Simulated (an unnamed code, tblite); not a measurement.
# The cluster CrF₃: rung by rung, part 2 of 2

How do method and basis change the picture of the cluster CrF₃ (doublet)?

unnamed code, Gaussian basis; as each input shows.

## (16) PBE0-D4/def2-TZVPD

Contents of in.yaml:

```yaml
crystal:
  periodic: [false, false, false]
  atoms:
    - {symbol: Cr, position_ang: [-0.000124, -0.000058, 0.000075]}
    - {symbol: F, position_ang: [-0.770658, 1.548951, -0.019060]}
    - {symbol: F, position_ang: [0.957104, -0.473364, 1.361404]}
    - {symbol: F, position_ang: [-0.186312, -1.075529, -1.342409]}
basis:
  gaussian: {orbitals: def2-TZVPD, initial_orbitals: start.molden}
magnetization: {spin_polarized: true, initial_magnetization: 1}
hamiltonian: {xc: pbe0, dispersion: d4}
scf: {omitted_lower_state_checks: [starts]}
output: {orbitals: {seedname: orbitals}}
```

Launch:

```bash
dft run in.yaml --threads 4 --pin off --events-out ev --progress --plain --max-ram 3916MiB
```

The program printed:

```text
Functional definition: PBE0
  name "PBE0"
  cite "Adamo & Barone, J. Chem. Phys. 110, 6158 (1999) doi:10.1063/1.478522"
  cite "Perdew, Burke & Ernzerhof, Phys. Rev. Lett. 77, 3865 (1996) doi:10.1103/PhysRevLett.77.3865"
  parent pbe
  parameter a = 0.25
  parameter kappa = 0.804
  parameter beta = 0.06672455060314922
  exchange = (1 - a)*pbe_x(kappa = kappa, mu = beta*pi^2/3) + a*exact_x
  correlation = pbe_c(beta = beta)
these checks for a lower state are left out or cut short: starts
1087 factors; their error is unknown
mean field evaluation 1: about -36564.8730 eV, gradient 6.5e0 eV
mean field evaluation 2: about -36565.0145 eV, gradient 1.5e-1 eV
mean field evaluation 4: about -36565.1204 eV, gradient 3.5e-4 eV
mean field evaluation 8: about -36565.1204 eV, gradient 2.5e-5 eV
mean field -36565.12035816 eV, -1343.7433884337 hartree, gradient 3.6e-6 eV, S^2 1.754605; 0 other end points of the search recorded, 0 dependent functions left out
reference -36565.12040528 eV, -1343.7433901653 hartree; 26, 25 occupied and 142, 143 virtual orbitals, 1087 factors
Total energy: -36565.16929771 eV, -1343.7451869288 hartree
Checks for a lower state left out: starts
```

Run time: 7.5 s. Hardware: 4 threads of Arm Neoverse V2, shared host; peak memory 0.69 GiB.

Report: HOMO -8.57 eV, LUMO -3.51 eV (over both spins); ⟨S²⟩ 1.755 (pure: 0.75). Doubts: spin contamination.

## (17) PBE-D4/def2-TZVPD

in.yaml, as its differences from that of step 16:

```diff
@@ -10,3 +10,3 @@
 magnetization: {spin_polarized: true, initial_magnetization: 1}
-hamiltonian: {xc: pbe0, dispersion: d4}
+hamiltonian: {xc: pbe, dispersion: d4}
 scf: {omitted_lower_state_checks: [starts]}
```

The command is unchanged.

The program printed:

```text
Functional definition: PBE
  name "PBE"
  cite "Perdew, Burke & Ernzerhof, Phys. Rev. Lett. 77, 3865 (1996) doi:10.1103/PhysRevLett.77.3865"
  parent pbe
  parameter kappa = 0.804
  parameter beta = 0.06672455060314922
  exchange = pbe_x(kappa = kappa, mu = beta*pi^2/3)
  correlation = pbe_c(beta = beta)
these checks for a lower state are left out or cut short: starts
1033 factors; their error is unknown
mean field evaluation 1: about -36565.0732 eV, gradient 1.1e1 eV
mean field evaluation 2: about -36565.4869 eV, gradient 5.3e-1 eV
mean field evaluation 4: about -36565.4837 eV, gradient 1.0e-1 eV
mean field evaluation 8: about -36565.4837 eV, gradient 1.4e-5 eV
mean field evaluation 16: about -36565.4837 eV, gradient 3.9e-6 eV
mean field -36565.48370027 eV, -1343.7567410099 hartree, gradient 3.9e-6 eV, S^2 1.752955; 0 other end points of the search recorded, 0 dependent functions left out
reference -36565.48376169 eV, -1343.7567432669 hartree; 26, 25 occupied and 142, 143 virtual orbitals, 1033 factors
Total energy: -36565.54238187 eV, -1343.7588975188 hartree
Checks for a lower state left out: starts
```

Run time: 4.7 s. Hardware: 4 threads of Arm Neoverse V2, shared host.

Report: HOMO -6.13 eV, LUMO -4.97 eV (over both spins); ⟨S²⟩ 1.753 (pure: 0.75). Doubts: spin contamination.

## (18) r2SCAN-D4/def2-TZVPD

in.yaml, as its differences from that of step 17:

```diff
@@ -10,3 +10,3 @@
 magnetization: {spin_polarized: true, initial_magnetization: 1}
-hamiltonian: {xc: pbe, dispersion: d4}
+hamiltonian: {xc: r2scan, dispersion: d4}
 scf: {omitted_lower_state_checks: [starts]}
```

Same command.

The program printed, cut to the lines that bear on the results:

```text
Functional definition: r2SCAN
  name "r2SCAN"
  cite "Furness, Kaplan, Ning, Perdew & Sun, J. Phys. Chem. Lett. 11, 8208 (2020) doi:10.1021/acs.jpclett.0c02405"
  cite "Furness, Kaplan, Ning, Perdew & Sun, J. Phys. Chem. Lett. 11, 9248 (2020) doi:10.1021/acs.jpclett.0c03077"
  parent r2scan
[...]
1033 factors; their error is unknown
[...]
mean field -36575.37221678 eV, -1344.1201372888 hartree, gradient 9.3e-6 eV, S^2 1.754353; 0 other end points of the search recorded, 0 dependent functions left out
reference -36575.37224773 eV, -1344.1201384264 hartree; 26, 25 occupied and 142, 143 virtual orbitals, 1033 factors
Total energy: -36575.38542431 eV, -1344.1206226566 hartree
Checks for a lower state left out: starts
```

Wall time 11 s (4 threads of Arm Neoverse V2, shared host).

From the report: HOMO -6.76 eV, LUMO -4.47 eV (over both spins); ⟨S²⟩ 1.754 (pure: 0.75). Doubts: spin contamination.

## (19) CCSD(T)/def2-TZVP

in.yaml, as its differences from that of step 18:

```diff
@@ -8,6 +8,6 @@
 basis:
-  gaussian: {orbitals: def2-TZVPD, initial_orbitals: start.molden}
+  gaussian: {orbitals: def2-TZVP, initial_orbitals: start.molden}
 magnetization: {spin_polarized: true, initial_magnetization: 1}
-hamiltonian: {xc: r2scan, dispersion: d4}
-scf: {omitted_lower_state_checks: [starts]}
+correlation: {method: ccsd_t}
+scf: {omitted_lower_state_checks: [starts, cluster_reference]}
 output: {orbitals: {seedname: orbitals}}
```

Launched as before.

The program printed, cut to the lines that bear on the results:

```text
Functional definition: HF
  name "HF"
  cite "Fock, Z. Phys. 61, 126 (1930) doi:10.1007/BF01340294"
  parent pbe
[...]
1042 factors; integrals over basis functions are off by at most 7.3e-4 eV
[...]
mean field -36513.11909785 eV, -1341.8323773649 hartree, gradient 4.6e-6 eV, S^2 1.758311; 0 other end points of the search recorded, 0 dependent functions left out
8 core orbitals not correlated: weight in the atoms' cores, before any rotation towards them, 1.000 or more for the frozen orbitals, at most 0.000 for the correlated occupied ones
reference -36513.11909785 eV, -1341.8323773649 hartree; 18, 17 occupied and 112, 113 virtual orbitals, 1042 factors
second order -30.86626043 eV of doubles, -0.00000000 eV of singles
cycle   1  -29.80504753 eV  change     1.1e0 eV  update   2.1e-1
[...]
cycle  16  -31.24663030 eV  change    4.1e-5 eV  update   2.9e-5
perturbative correction -1.34601355 eV, -0.0494650856 hartree
WARN: the results are in doubt because among natural orbitals the method converges to other amplitudes
Total energy: -36545.71174170 eV, -1343.0301349344 hartree
In doubt: among natural orbitals the method converges to other amplitudes
Checks for a lower state left out: starts, cluster_reference
```

Wall time 32 s (4 threads of Arm Neoverse V2, shared host); peak memory 1.6 GiB.

Hartree-Fock HOMO -15.47 eV, LUMO 0.40 eV (over both spins); ⟨S²⟩ 1.758 (pure: 0.75); T1 0.028. Doubts: state flagged by the program, spin contamination.

## (20) RPA/def2-TZVP

in.yaml, as its differences from that of step 19:

```diff
@@ -10,4 +10,4 @@
 magnetization: {spin_polarized: true, initial_magnetization: 1}
-correlation: {method: ccsd_t}
-scf: {omitted_lower_state_checks: [starts, cluster_reference]}
-output: {orbitals: {seedname: orbitals}}
+hamiltonian: {xc: pbe}
+correlation: {method: rpa}
+scf: {omitted_lower_state_checks: [starts]}
```

The command is unchanged.

The program printed, cut to the lines that bear on the results:

```text
Functional definition: PBE
  name "PBE"
  cite "Perdew, Burke & Ernzerhof, Phys. Rev. Lett. 77, 3865 (1996) doi:10.1103/PhysRevLett.77.3865"
  parent pbe
[...]
1042 factors; integrals over basis functions are off by at most 7.3e-4 eV
[...]
mean field -36565.35386087 eV, -1343.7519695001 hartree, gradient 1.9e-6 eV, S^2 1.752962; 0 other end points of the search recorded, 0 dependent functions left out
8 core orbitals not correlated: weight in the atoms' cores, before any rotation towards them, 1.000 or more for the frozen orbitals, at most 0.000 for the correlated occupied ones
reference -36509.13332205 eV, -1341.6859028060 hartree; 18, 17 occupied and 112, 113 virtual orbitals, 1042 factors
Total energy: -36557.54346342 eV, -1343.4649426876 hartree
Checks for a lower state left out: starts
```

Wall time 3.2 s (4 threads of Arm Neoverse V2, shared host).

Report: ⟨S²⟩ 1.753 (pure: 0.75). Doubts: spin contamination.

## (21) Levels side by side

| level | functions | HOMO (eV) | LUMO (eV) | gap (eV) | ⟨S²⟩ | time |
| --- | --- | --- | --- | --- | --- | --- |
| HF/STO-3G | 33 | -8.60 | 7.12 | 15.73 | 1.754 | 0.25 s |
| HF/6-31G | 56 | -15.59 | 0.66 | 16.25 | 1.754 | 0.55 s |
| HF/def2-TZVP | 138 | -15.47 | 0.40 | 15.87 | 1.758 | 2.8 s |
| PBE-D4/def2-SVP | 73 | -5.87 | -4.71 | 1.16 | 1.753 | 2.1 s |
| PBE-D4/def2-TZVP | 138 | -6.14 | -4.98 | 1.16 | 1.753 | 3.4 s |
| PBE-D4/def2-TZVPD | 168 | -6.13 | -4.97 | 1.16 | 1.753 | 4.7 s |
| r2SCAN-D4/def2-TZVP | 138 | -6.80 | -4.50 | 2.30 | 1.754 | 8 s |
| r2SCAN-D4/def2-TZVPD | 168 | -6.76 | -4.47 | 2.29 | 1.754 | 11 s |
| r2SCANh-D4/def2-TZVP | 138 | -7.72 | -4.06 | 3.66 | 1.755 | 10 s |
| B3LYP-D4/6-31G | 56 | -7.69 | -3.56 | 4.13 | 1.753 | 2.2 s |
| PBE0-D4/def2-SVP | 73 | -8.56 | -3.47 | 5.10 | 1.755 | 3 s |
| PBE0-D4/def2-TZVP | 138 | -8.61 | -3.56 | 5.05 | 1.755 | 5 s |
| PBE0-D4/def2-TZVPD | 168 | -8.57 | -3.51 | 5.07 | 1.755 | 7.5 s |
| r2SCAN0-D4/def2-TZVP | 138 | -9.14 | -3.35 | 5.79 | 1.756 | 11 s |
| ωB97M-V/def2-TZVP | 138 | -11.08 | -1.77 | 9.31 | 1.754 | 24 s |

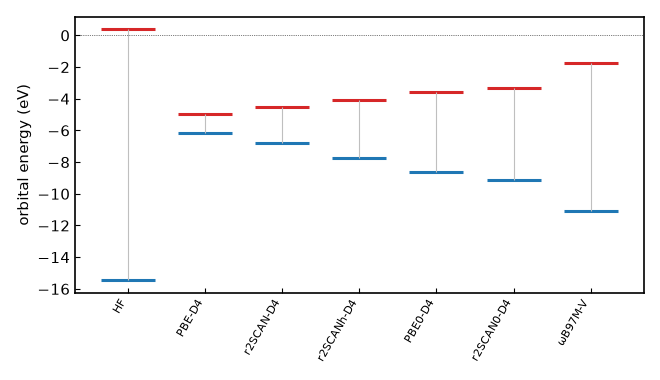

Highest filled (blue) and lowest empty (red) level in def2-TZVP, over both spins.

The pieces so far (eV):

| basis | HF | MP2 correlation | CCSD correlation | (T) | total |
| --- | --- | --- | --- | --- | --- |
| def2-TZVP | -36513.1191 | -30.8663 | -31.2466 | -1.3460 | -36545.7117 |

## (22) Binding energy

Free atoms were run apart at each level; binding is atoms less cluster, divided by the number of atoms, without zero-point or spin-orbit terms.

| level | binding an atom (eV) |
| --- | --- |
| HF/STO-3G† | 2.660 |
| HF/6-31G† | 1.773 |
| HF/def2-TZVP† | 1.785 |
| PBE-D4/def2-SVP† | 3.789 |
| PBE-D4/def2-TZVP† | 3.732 |
| PBE-D4/def2-TZVPD† | 3.736 |
| r2SCAN-D4/def2-TZVP† | 3.533 |
| r2SCAN-D4/def2-TZVPD† | 3.550 |
| r2SCANh-D4/def2-TZVP† | 3.383 |
| B3LYP-D4/6-31G† | 3.795 |
| PBE0-D4/def2-SVP† | 3.273 |
| PBE0-D4/def2-TZVP† | 3.305 |
| PBE0-D4/def2-TZVPD† | 3.323 |
| r2SCAN0-D4/def2-TZVP† | 3.179 |
| ωB97M-V/def2-TZVP† | 3.383 |
| B2PLYP/def2-TZVP† | 3.419 |
| RPA/def2-TZVP† | 3.061 |
| MP2/def2-TZVP† | 3.247 |
| CCSD/def2-TZVP† | 3.105 |
| CCSD(T)/def2-TZVP† | 3.329 |

† marks a level with a doubtful state (flagged, unstable or spin-contaminated).

## (23) Results

What follows sums up all 2 parts.

| quantity | value |
| --- | --- |
| gap in def2-TZVP, named functionals and Hartree-Fock, smallest and largest | 1.16 eV (PBE-D4), 15.87 eV (HF) |
| correlation energy, CCSD(T)/def2-TZVP | -32.59 eV |
| binding an atom, functionals in def2-TZVP | 3.18 (r2SCAN0-D4) to 3.73 eV (PBE-D4) |
| ⟨S²⟩ in def2-TZVP, named functionals and Hartree-Fock, smallest and largest | 1.753, 1.758 |
| PBE0 total energy, smallest basis above largest | 14.62 eV (def2-SVP, def2-TZVPD) |

Orbital gaps of the named functionals and Hartree-Fock in def2-TZVP span 1.16 eV (PBE-D4) to 15.87 eV (HF); exact exchange widens it. Over the named functionals and Hartree-Fock in def2-TZVP spin contamination reaches 1.01 (HF), and every level is far from pure, so all describe a mixture with higher spin. Notes on CCSD(T)/def2-TZVP: spin contamination, state flagged by the program.

The slowest run with a step of its own, CCSD(T)/def2-TZVP, took 32 s; the quickest functional in def2-TZVP took 3.4 s (shared host).
